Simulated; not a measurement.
**Predicting a coupling of Ni in Im-3m, not its usual structure from a short series in isotropic strain**

One exchange coupling of Ni in Im-3m, not its usual structure was computed for several values of isotropic strain. Fit a simple law to all rows but one, and predict the row left out.

Main program and level: unnamed code; PBEsol; plane-wave spin-polarised DFT, collinear, PAW, exchange couplings from one run's states; PAW set soft_1.

This is not the structure that Ni takes at ambient pressure and room temperature (fcc); it is a model or a phase of other conditions.

### Step 1. Set-up

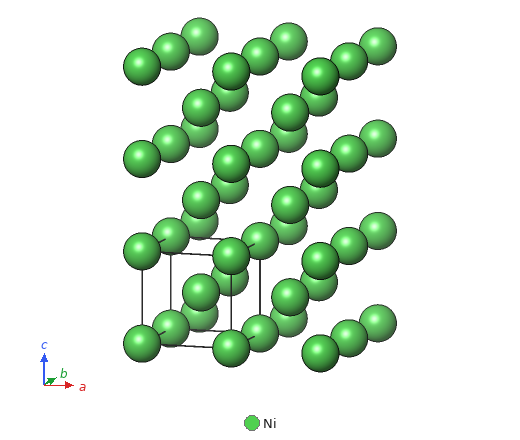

Start, viewed slightly off an axis; nickel green. 2×2×3 cells are drawn. This picture shows the conventional cell, with its axes. Some periodic images of atoms are drawn too.

### Step 2. The reference run

input.yaml reads:

```yaml
crystal:
  lattice:
    - [-1.38371547, 1.38371547, 1.38371547]
    - [1.38371547, -1.38371547, 1.38371547]
    - [1.38371547, 1.38371547, -1.38371547]
  atoms:
    - { symbol: Ni, position: [0.0, 0.0, 0.0], spin: 0.5 }
magnetization:
  spin_polarized: true
kpoints:
  mp_grid: { grid: [20, 20, 20] }
  band_path:
    path:
      - [0.0, 0.0, 0.0]
      - [0.5, -0.5, 0.5]
      - [0.0, 0.0, 0.5]
      - [0.0, 0.0, 0.0]
      - [0.25, 0.25, 0.25]
      - [0.5, -0.5, 0.5]
      - [0.25, 0.25, 0.25]
    npoints: 11
hamiltonian:
  xc: pbesol
  pseudopotentials: { kind: paw, paw: { folder: soft_1 }, xc_functional: pbe }
scf:
  occupations: { method: fermi_dirac, width: 0.1 }
  lower_state_search: "off"
output:
  write_bands: true
  eigenstates:
    nscf_kmesh: { grid: [20, 20, 20] }
    top_band: c18
    exchange_couplings: { magnetic: [{ species: Ni }] }
checkpoint:
  read: ground.run
```

Launch:

```console
$ dft run input.yaml --threads 4 --pin off --max-ram 8192MiB --backend cpu --events-out ev --progress --plain --runs-dir out
```

Numbers of over 12 decimals in the logs are rounded to 6 here.

The log of the run:

```text
[...]
k-point 0 ↑: bands = [... 5 lower, 15.8836, 15.8836, 15.8836, 17.3319, 17.3319, 44.6716, 44.6716, 44.6716, ... 1 higher]
  k-point 1 ↑: bands = [... 5 lower, 15.8585, 15.8821, 15.9333, 17.3060, 17.3339, 43.7898, 44.4808, 44.5235, ... 1 higher]
  k-point 2 ↑: bands = [... 5 lower, 15.7862, 15.8729, 16.0794, 17.2396, 17.3402, 41.7553, 43.8149, 44.1585, ... 1 higher]
  k-point 255 ↓: bands = [... 5 lower, 14.1782, 18.6754, 18.6754, 18.6754, 28.0602, 28.0602, 28.0602, 34.1694, ... 1 higher]
[key lines of the parts left out:]
SCF converged after 2 iterations
Magnetization: 0.5072 μB (9.2536 up, 8.7464 down)
Free energy (F): -5804.900178 eV
Fermi energy:    18.240460 eV
```

The job ended after 2 min (4 threads of Arm Neoverse V2, shared host; peak memory 0.97 GiB).

The state is ferromagnetic, the couplings are taken by the formula for constrained moments, and E = −Σ J_ij e_i·e_j over ordered pairs of unit vectors. The series follows the Ni–Ni pairs at 2.40 Å that are the strongest in this run. The other runs scale the cell and the atoms with it by 1 + ε, without relaxing, and converge the same order anew.

### Step 3. The series

| strain ε (%) | J (meV) | mean-field temperature (K) | largest moment (μB) | cheapest rotation on the mesh | gap |
| --- | --- | --- | --- | --- | --- |
| -2 | 2.055 | 177 | 0.40 | negative | none |
| -1 | ? | ? | ? | ? | ? |
| 0 | 3.218 | 300 | 0.53 | not negative | none |
| +1 | 3.449 | 330 | 0.57 | not negative | none |
| +2 | 3.574 | 349 | 0.59 | not negative | none |
| +4 | 3.656 | 367 | 0.63 | not negative | none |

Not in the table, since the run failed, left the order or spin state, lacked empty bands or strained the cell another way: isotropic strain -4 %. The cheapest rotation is the lowest energy of a small turn of the moments; a negative one marks a state that is not the lowest by its couplings. Wanted: J at strain ε = -1 %.

### Step 4. The fit

J is a net of several terms, and no law is assured; as a first guess try a power of the distance, |J| ∝ d^(−n), a straight line of ln|J| against ln(1 + ε): ln|J| = a + b ln(1 + ε), with n = −b.

| x = ln(1 + ε) | y = ln\|J\| | x − x̄ | y − ȳ | fit |
| --- | --- | --- | --- | --- |
| -0.02020 | 0.7203 | -0.0300 | -0.419 | 0.8606 |
| 0 | 1.169 | -0.00975 | 0.0293 | 1.049 |
| 0.009950 | 1.238 | 2.0e-4 | 0.0986 | 1.141 |
| 0.01980 | 1.274 | 0.0100 | 0.134 | 1.233 |
| 0.03922 | 1.296 | 0.0295 | 0.157 | 1.414 |

With x̄ = 0.009754 and ȳ = 1.139, least squares gives b = Σ(x − x̄)(y − ȳ)/Σ(x − x̄)² = 9.309 and a = ȳ − b x̄ = 1.049. At x = -0.01005 the line gives y = 0.9551, so J = 2.60 meV.

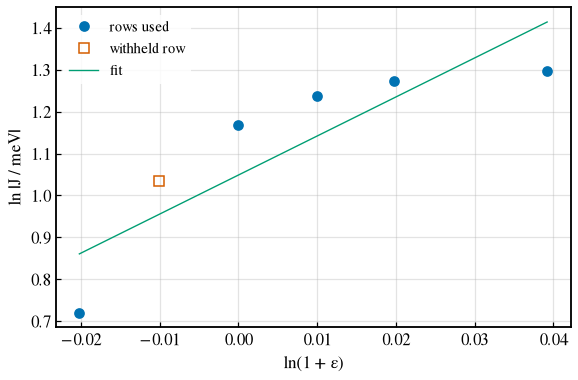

The straight-line fit, with the withheld run beside it.

### Step 5. Outcome

| Property | Result |
| --- | --- |
| J predicted by the fit | 2.60 meV |
| J of the withheld run | 2.81 meV |
| mean-field temperature of the withheld run | 253 K |
| largest moment of the withheld run | 0.482 μB |
| its cheapest rotation and gap | not negative, none |

What this shows: The fit predicts 2.60 meV, and the withheld run gave 2.81 meV: a miss of 7.5 %. The line holds the rows used within 16 % of J, so the simple law is only rough over this range. No exponent is read from so poor a fit. In 4 of the 6 runs the program gave no Tyablikov temperature (state not lowest, unstable interpolation and mean unsettled). Where the cheapest rotation is negative the state is not the lowest by its own couplings, or nearly so, and the mean-field temperature can be that of another order; the fit is made on J alone.

**Limits.** Computed site moments are counted inside spheres whose size follows the cell. Atoms were strained with the cell and not relaxed. Temperatures are mean-field values for classical spins, which lie above the model's own transition. Against total energies, removing the moments altogether costs 6.1 meV a magnetic atom in free energy at this smearing and 9.3 meV at zero width, no more than the order of the 39 meV that disordering costs in the model, so a model of fixed moments is doubtful. The cell is a computed entry of a database, at its computed volume; whether it is the phase that this substance takes at low temperature was not checked, so the results belong to this structure alone. The program's own search for lower states was off in the run that this rests on.

[Logs and program files are shortened in this print: banners, set-up blocks, solver, clock and traceback lines can be left out without a mark of their own.]

[Logs are printed without paths, hosts, clocks, repeated set-up lines and the standing remarks that a program may print on its own settings, such as how far it seeks lower states.]

[Hosts, paths, dates, database ids (printed as entryN), source tags and the programs' standing remarks are cut or masked in the printed files.]

[Where a cell is said to come from a database of computed structures, the database is the Materials Project.]
